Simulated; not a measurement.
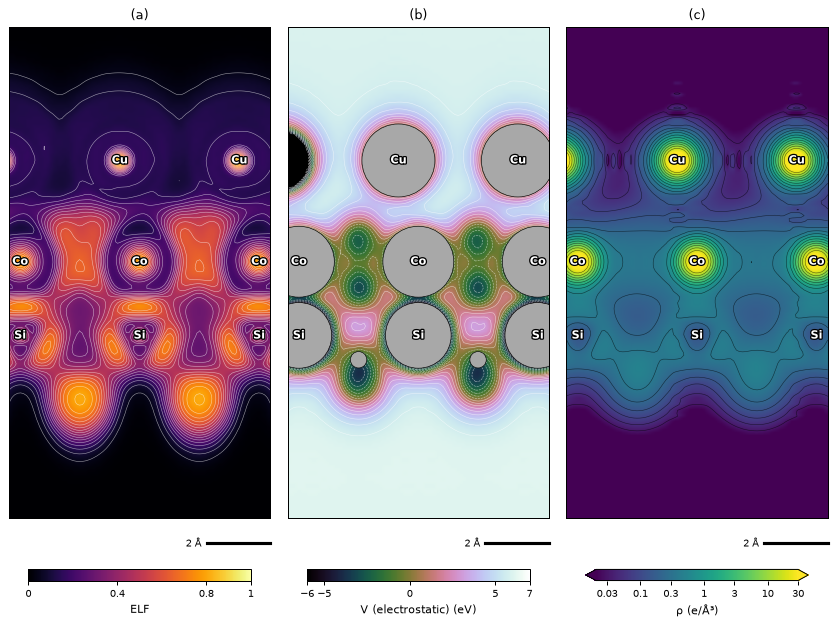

Co$_{2}$CuSi$_{4}$ (slab). (a) ELF; (b) electrostatic potential energy of an electron; (c) valence pseudo-density on the (010) plane of the calculation cell, a cut from vacuum to vacuum. Grey discs cover the atomic cores in the potential map.

A point of a scan over the structure, not its minimum; not relaxed (largest force 1.1 eV/Å); computed without spin polarisation; PAW files of the earlier set (soft_1).

All numbers below come from DFT PBE+D3(BJ), scalar-relativistic, plane waves, PAW.

Core electrons are frozen (PAW), and the valence fields are smoothed inside the atomic spheres.

What do the fields say about this system?

Answer.
- Atoms in the plane: Si, Co and Cu.
- Co–Si (2.31 Å): ρ at the midpoint is about 0.51 e/Å³; the ELF peaks at about 0.75 between the atoms.
- The density dies away to nearly zero in the vacuum.
- The features right at Co and Cu lie inside the PAW spheres, where the map follows smoothed inner orbitals and isn't to be read closely.
- Outside the cores the potential energy rises away from the atoms and is highest in the vacuum; its zero is arbitrary.

Does the calculation make it a metal, or give it a gap?

Answer. It is metallic or semimetallic at this level of theory: no gap opens.

Cost: a run of the PBE+D3(BJ) single point behind this (7 atoms in its input) took 88 s of wall time on one thread of Arm Neoverse V2, with a peak memory of 0.62 GiB. Launch command: `dft run input.yaml --threads 1 --pin off --max-ram 3072MiB --backend cpu --events-out ev --progress --plain --runs-dir out`. The host was shared, and the program was a development build.
